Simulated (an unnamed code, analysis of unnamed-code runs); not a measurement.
# KAuF4 (I4/mcm): the host for defect calculations, part 4 of 4

Before any defect goes in: KAuF4 (I4/mcm) at rest, and how it screens a charge.

unnamed code; plane-wave PAW DFT, PBEsol; relaxation of the host's cell and atoms (the session's first sound run).

So far. Step 3 (Dielectric tensors of the host): The principal values of the electronic dielectric tensor are 2.29, 2.29 and 2.43. The principal values of the static dielectric tensor are 4.58, 4.58 and 4.68.

## Step 7: Defect free supercell relaxed from displaced atoms

This step: plane-wave PAW DFT, PBEsol; relaxation of the defect-free supercell from random displacements, a test of the host's stability (unnamed code).

Input file pristine.rattled/input.yaml:

```yaml
crystal:
  lattice:
    - [6.0505001831, 6.0505001831, 0.0]
    - [-6.0505001831, 6.0505001831, 0.0]
    - [0.0, 0.0, 11.3334568362]
  atoms:
    - { symbol: K, position: [0.0, 0.0, 0.75] }
    - { symbol: K, position: [0.0, 0.5, 0.25] }
    - { symbol: K, position: [0.5, 0.0, 0.25] }
    - { symbol: K, position: [0.5, 0.5, 0.75] }
    - { symbol: K, position: [0.0, 0.0, 0.25] }
    - { symbol: K, position: [0.0, 0.5, 0.75] }
    - { symbol: K, position: [0.5, 0.0, 0.75] }
    - { symbol: K, position: [0.5, 0.5, 0.25] }
    - { symbol: Au, position: [0.25, 0.25, 0.5] }
    - { symbol: Au, position: [0.25, 0.75, 0.0] }
    - { symbol: Au, position: [0.75, 0.25, 0.0] }
    - { symbol: Au, position: [0.75, 0.75, 0.5] }
    - { symbol: Au, position: [0.25, 0.25, 0.0] }
    - { symbol: Au, position: [0.25, 0.75, 0.5] }
    - { symbol: Au, position: [0.75, 0.25, 0.5] }
    - { symbol: Au, position: [0.75, 0.75, 0.0] }
    - { symbol: F, position: [0.0892347567, 0.25, 0.6194486248] }
    - { symbol: F, position: [0.0892347567, 0.75, 0.1194486248] }
    - { symbol: F, position: [0.5892347567, 0.25, 0.1194486248] }
    - { symbol: F, position: [0.5892347567, 0.75, 0.6194486248] }
    - { symbol: F, position: [0.0892347567, 0.25, 0.3805513752] }
    - { symbol: F, position: [0.0892347567, 0.75, 0.8805513752] }
    - { symbol: F, position: [0.5892347567, 0.25, 0.8805513752] }
    - { symbol: F, position: [0.5892347567, 0.75, 0.3805513752] }
    - { symbol: F, position: [0.4107652433, 0.25, 0.3805513752] }
    - { symbol: F, position: [0.4107652433, 0.75, 0.8805513752] }
    - { symbol: F, position: [0.9107652433, 0.25, 0.8805513752] }
    - { symbol: F, position: [0.9107652433, 0.75, 0.3805513752] }
    - { symbol: F, position: [0.25, 0.4107652433, 0.8805513752] }
    - { symbol: F, position: [0.25, 0.9107652433, 0.3805513752] }
    - { symbol: F, position: [0.75, 0.4107652433, 0.3805513752] }
    - { symbol: F, position: [0.75, 0.9107652433, 0.8805513752] }
    - { symbol: F, position: [0.4107652433, 0.25, 0.6194486248] }
    - { symbol: F, position: [0.4107652433, 0.75, 0.1194486248] }
    - { symbol: F, position: [0.9107652433, 0.25, 0.1194486248] }
    - { symbol: F, position: [0.9107652433, 0.75, 0.6194486248] }
    - { symbol: F, position: [0.25, 0.4107652433, 0.1194486248] }
    - { symbol: F, position: [0.25, 0.9107652433, 0.6194486248] }
    - { symbol: F, position: [0.75, 0.4107652433, 0.6194486248] }
    - { symbol: F, position: [0.75, 0.9107652433, 0.1194486248] }
    - { symbol: F, position: [0.25, 0.0892347567, 0.1194486248] }
    - { symbol: F, position: [0.25, 0.5892347567, 0.6194486248] }
    - { symbol: F, position: [0.75, 0.0892347567, 0.6194486248] }
    - { symbol: F, position: [0.75, 0.5892347567, 0.1194486248] }
    - { symbol: F, position: [0.25, 0.0892347567, 0.8805513752] }
    - { symbol: F, position: [0.25, 0.5892347567, 0.3805513752] }
    - { symbol: F, position: [0.75, 0.0892347567, 0.3805513752] }
    - { symbol: F, position: [0.75, 0.5892347567, 0.8805513752] }
basis:
  ecutwfc: 420
  xc_grid: 2
hamiltonian:
  xc: pbesol
kpoints:
  mp_grid: { grid: [1, 1, 1] }
scf:
  occupations: { method: fermi_dirac, width: 0.01 }
  max_iter: 80
output:
  forces: true
relax:
  f_tol: 0.01
  max_steps: 120
  random_displacement: { amplitude: 0.08, seed: 57 }
checkpoint:
  write: "../pristine.rattled.run"
  compress: false
  write_wavefunctions: false
  write_every: 100000
```

The run is started by

```console
> dft run input.yaml --threads 4 --pin off --max-ram 7536MiB --backend cpu --events-out ev --progress --plain --runs-dir out
```

Numbers of over 12 decimals in the logs are rounded to 6 here.

What it wrote:

```text
[...]
Crystal: 48 atoms, lattice volume = 829.803 Å³
Basis set: ecut = 420 eV, 16165 PW (Γ), exchange–correlation on 120×120×160 points (8 copies of the dense FFT grid, shifted against one another)
Bands: 272, of which v1, the nominal top of the filled ones, is band 224 counted from 1 (223 counted from 0)
Symmetry: 1 space group operations
k-points: 1
[...]
SCF iter   1: F=—  HF=-141794.010685 eV  |F-HF|=—  |Δ(HF+E_count)|=         —  Δρ=1.12e-2  dr2=6.11e-1  ethr=1.77e-3  ⟨swp⟩=6.0  Hψ=1027  notcnv=0  defer=11
[...]
SCF iter   8: F=-141793.863947 eV  HF=-141793.863947 eV  |F-HF|=3.49e-7  |Δ(HF+E_count)|=   4.06e-7  Δρ=1.01e-5  dr2=8.33e-7  ethr=5.58e-10  ⟨swp⟩=3.0  Hψ=959  notcnv=0
SCF 1 converged in 8 iterations: F = -141793.863947 eV  dr2 = 8.33e-7
[...]
relax step   1: F+E_penalty+E_count = -141793.86394712 eV  Δ(F+E_penalty+E_count) = +0.000e0 eV  max|allowed force component| = 3.716e0 eV/Å  Δτ_max = 0.0000 Å  (8 SCF iters, dr2 threshold 2.50e-6 eV, accepted)
[...]
relax step   2: F+E_penalty+E_count = -141795.27471593 eV  Δ(F+E_penalty+E_count) = -1.411e0 eV  max|allowed force component| = 6.526e-1 eV/Å  Δτ_max = 0.1506 Å  (8 SCF iters, dr2 threshold 1.00e-4 eV, accepted)
relax step   3: F+E_penalty+E_count = -141795.38262304 eV  Δ(F+E_penalty+E_count) = -1.079e-1 eV  max|allowed force component| = 1.383e-2 eV/Å  Δτ_max = 0.0845 Å  (7 SCF iters, dr2 threshold 2.66e-5 eV, accepted)
relax step   4: F+E_penalty+E_count = -141795.38262602 eV  Δ(F+E_penalty+E_count) = -2.981e-6 eV  max|allowed force component| = 1.386e-2 eV/Å  Δτ_max = 0.0000 Å  (4 SCF iters, accepted)
relax step   5: F+E_penalty+E_count = -141795.38385136 eV  Δ(F+E_penalty+E_count) = -1.225e-3 eV  max|allowed force component| = 1.606e-3 eV/Å  Δτ_max = 0.0240 Å  (8 SCF iters, accepted)
SCF iter   1: F=—  HF=-141795.385133 eV  |F-HF|=—  |Δ(HF+E_count)|=         —  Δρ=1.32e-3  dr2=2.83e-3  ethr=6.76e-6  ⟨swp⟩=3.0  Hψ=498  notcnv=0  defer=40
[...]
SCF iter   7: F=-141795.383948 eV  HF=-141795.383948 eV  |F-HF|=1.76e-8  |Δ(HF+E_count)|=   2.94e-8  Δρ=2.38e-6  dr2=3.66e-8  ethr=2.23e-11  ⟨swp⟩=3.0  Hψ=719  notcnv=0
SCF 6 converged in 7 iterations: F = -141795.383948 eV  dr2 = 3.66e-8
relax step   6: F+E_penalty+E_count = -141795.38394768 eV  Δ(F+E_penalty+E_count) = -9.632e-5 eV  max|allowed force component| = 1.252e-3 eV/Å  Δτ_max = 0.0103 Å  (7 SCF iters, accepted)
SCF converged after 7 iterations
Free energy (F): -141795.383948 eV
[...]
Internal energy: -141795.383948 eV  (E = F + TS)
E sigma→0 (E₀):  -141795.383948 eV
Fermi energy:    3.837330 eV
[...]
--- Forces (eV/Å), atoms counted from 1 ---
  atom   1  K     -0.00010689     0.00006649    -0.00080503
  atom   2  K      0.00002662    -0.00009689     0.00025067
  atom   3  K      0.00027317    -0.00012551     0.00038776
  atom   4  K      0.00007905     0.00043429    -0.00107144
  atom   5  K     -0.00084275    -0.00000951     0.00048552
  atom   6  K     -0.00012383     0.00010781    -0.00000651
  atom   7  K     -0.00003686     0.00017694    -0.00010397
  atom   8  K      0.00031851     0.00002332     0.00026740
  atom   9  Au     0.00016824     0.00119086    -0.00030519
  atom  10  Au     0.00052882    -0.00088028     0.00086396
  atom  11  Au     0.00012043     0.00041408    -0.00096822
  atom  12  Au    -0.00028943     0.00125144    -0.00058198
  atom  13  Au    -0.00039204    -0.00069985    -0.00010386
  atom  14  Au     0.00080232    -0.00012266    -0.00107611
  atom  15  Au     0.00018088     0.00070685     0.00084605
  atom  16  Au    -0.00019823     0.00028250    -0.00061965
  atom  17  F     -0.00004142    -0.00057128    -0.00004346
  atom  18  F      0.00001063     0.00017147     0.00002163
  atom  19  F     -0.00052119    -0.00002964     0.00055393
  atom  20  F      0.00072135    -0.00054322     0.00035478
  atom  21  F      0.00062756     0.00049018    -0.00064230
  atom  22  F      0.00015459     0.00065484    -0.00057316
  atom  23  F      0.00008842    -0.00015113     0.00051132
  atom  24  F      0.00026149     0.00001848     0.00029461
  atom  25  F     -0.00020184    -0.00028570     0.00054197
  atom  26  F     -0.00002859     0.00063397    -0.00035571
  atom  27  F     -0.00013968    -0.00092217     0.00015429
  atom  28  F     -0.00014569    -0.00034595     0.00020772
  atom  29  F     -0.00028279     0.00035162     0.00003649
  atom  30  F     -0.00044592     0.00026231    -0.00006874
  atom  31  F     -0.00023112     0.00000134    -0.00003139
  atom  32  F      0.00026221    -0.00081264     0.00083612
  atom  33  F     -0.00083170    -0.00108287     0.00005052
  atom  34  F     -0.00020163    -0.00031426    -0.00008232
  atom  35  F      0.00000567    -0.00020317     0.00001293
  atom  36  F      0.00038580    -0.00020628    -0.00008828
  atom  37  F      0.00026913     0.00022250     0.00018493
  atom  38  F     -0.00029682     0.00033707     0.00050319
  atom  39  F      0.00045190    -0.00086695    -0.00048844
  atom  40  F     -0.00038536    -0.00043206    -0.00031185
  atom  41  F      0.00046405     0.00003858    -0.00010704
  atom  42  F      0.00014305    -0.00019737     0.00045545
  atom  43  F      0.00010584     0.00004136    -0.00039202
  atom  44  F      0.00011899     0.00000225    -0.00026764
  atom  45  F     -0.00008742     0.00026369     0.00025773
  atom  46  F     -0.00069266    -0.00003221     0.00043840
  atom  47  F     -0.00024563     0.00008858     0.00045581
  atom  48  F      0.00020014     0.00069569     0.00013007
  max |Σ_I F_I| component: 8.93e-6 eV/Å
--- Relaxed structure (6 steps of the walk, 6 accepted, 0 SCFs on fresh bases) ---
  F+E_penalty+E_count = -141795.38394768 eV   max|allowed force component| = 1.252e-3 eV/Å
  atoms:
    - { symbol: K, position: [0.000645, -0.000279, 0.751004] }
    - { symbol: K, position: [0.000640, 0.499704, 0.250957] }
    - { symbol: K, position: [0.500658, -0.000274, 0.250844] }
    - { symbol: K, position: [0.500619, 0.499704, 0.750882] }
    - { symbol: K, position: [0.000683, -0.000306, 0.250987] }
    - { symbol: K, position: [0.000590, 0.499750, 0.750930] }
    - { symbol: K, position: [0.500642, -0.000273, 0.750871] }
    - { symbol: K, position: [0.500592, 0.499724, 0.250808] }
    - { symbol: Au, position: [0.250656, 0.249706, 0.500928] }
    - { symbol: Au, position: [0.250603, 0.749733, 0.000907] }
    - { symbol: Au, position: [0.750702, 0.249728, 0.000905] }
    - { symbol: Au, position: [0.750577, 0.749723, 0.500902] }
    - { symbol: Au, position: [0.250641, 0.249715, 0.000892] }
    - { symbol: Au, position: [0.250633, 0.749690, 0.500910] }
    - { symbol: Au, position: [0.750617, 0.249737, 0.500889] }
    - { symbol: Au, position: [0.750642, 0.749735, 0.000924] }
    - { symbol: F, position: [0.090072, 0.249727, 0.620512] }
    - { symbol: F, position: [0.089855, 0.749745, 0.120369] }
    - { symbol: F, position: [0.589567, 0.249667, 0.120069] }
    - { symbol: F, position: [0.589469, 0.749807, 0.620090] }
    - { symbol: F, position: [0.089329, 0.249714, 0.381905] }
    - { symbol: F, position: [0.089433, 0.749663, 0.881765] }
    - { symbol: F, position: [0.589939, 0.249741, 0.881450] }
    - { symbol: F, position: [0.589788, 0.749679, 0.381468] }
    - { symbol: F, position: [0.411246, 0.249704, 0.381340] }
    - { symbol: F, position: [0.411349, 0.749690, 0.881446] }
    - { symbol: F, position: [0.911842, 0.249802, 0.881738] }
    - { symbol: F, position: [0.911689, 0.749666, 0.381712] }
    - { symbol: F, position: [0.250711, 0.410538, 0.881490] }
    - { symbol: F, position: [0.250719, 0.910619, 0.381587] }
    - { symbol: F, position: [0.750517, 0.410568, 0.381490] }
    - { symbol: F, position: [0.750599, 0.910694, 0.881614] }
    - { symbol: F, position: [0.411986, 0.249710, 0.619954] }
    - { symbol: F, position: [0.411762, 0.749788, 0.120058] }
    - { symbol: F, position: [0.911470, 0.249715, 0.120352] }
    - { symbol: F, position: [0.911365, 0.749794, 0.620336] }
    - { symbol: F, position: [0.250535, 0.410781, 0.120112] }
    - { symbol: F, position: [0.250548, 0.910644, 0.620214] }
    - { symbol: F, position: [0.750714, 0.410808, 0.620115] }
    - { symbol: F, position: [0.750799, 0.910672, 0.120244] }
    - { symbol: F, position: [0.250556, 0.088891, 0.120296] }
    - { symbol: F, position: [0.250555, 0.588754, 0.620227] }
    - { symbol: F, position: [0.750729, 0.088910, 0.620294] }
    - { symbol: F, position: [0.750687, 0.588785, 0.120233] }
    - { symbol: F, position: [0.250735, 0.088649, 0.881668] }
    - { symbol: F, position: [0.250725, 0.588731, 0.381602] }
    - { symbol: F, position: [0.750543, 0.088681, 0.381657] }
    - { symbol: F, position: [0.750481, 0.588790, 0.881609] }
```

Wall time 7.5 s (4 threads of AMD EPYC 9R45, shared host); peak memory 1 GiB; 27 s of CPU time.

Step by step:

```csv
step,energy less that of the first step (eV),largest force component (eV/Å)
1,0.0000,3.7155
2,-1.4108,0.6526
3,-1.5187,0.0138
4,-1.5187,0.0139
5,-1.5199,0.0016
6,-1.5200,0.0013
```

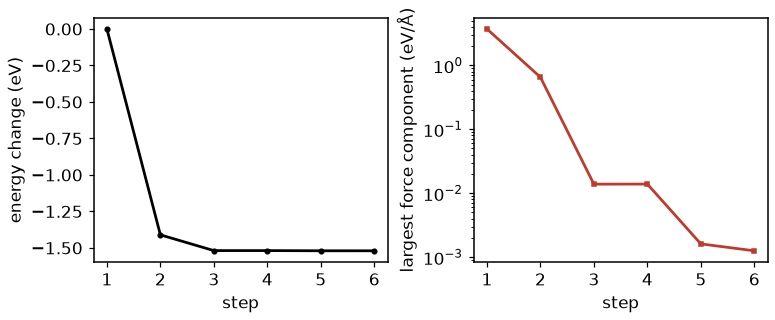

Energy and largest force along the relaxation.

The relaxation ends 32 meV an atom lower than the displaced start, with a largest force component of 0.0013 eV/Å.

## Step 8: What came out

- primitive cell vectors, lengths: 7.100, 7.100, 7.100 Å
- electronic dielectric constant: principal values (2.29, 2.29, 2.43)
- static dielectric constant: principal values (4.58, 4.58, 4.68)
- gap on the k-mesh of the response run (PBEsol): 2.47 eV
- supercell relaxed in its symmetry less the displaced and relaxed one: 0.000 eV
- energy an atom at the zone centre alone less that on the dense mesh: -0.001 eV

Step 7: The energy fell by 1.520 eV from the randomly displaced start; against the sites as typed, F21 ends farthest off, by 0.01 Å, once the mean shift is taken out. The displaced cell ends within 0.01 eV of the symmetric one relaxed in its symmetry, so no lower structure shows in this supercell. The k-mesh can miss the band edges, so this gap is an upper bound at this level. All at zero temperature.

[Logs are printed without paths, hosts, clocks, repeated set-up lines and the standing remarks that a program may print on its own settings, such as how far it seeks lower states.]

[Hosts, paths, dates, database ids (printed as entryN), source tags and the programs' standing remarks are cut or masked in the printed files.]

[Runs of the host that timed out are not shown.]

[For some hosts the program warned that the k-mesh of the response run may be too coarse for force constants and the static dielectric constant; such warnings are not always shown.]
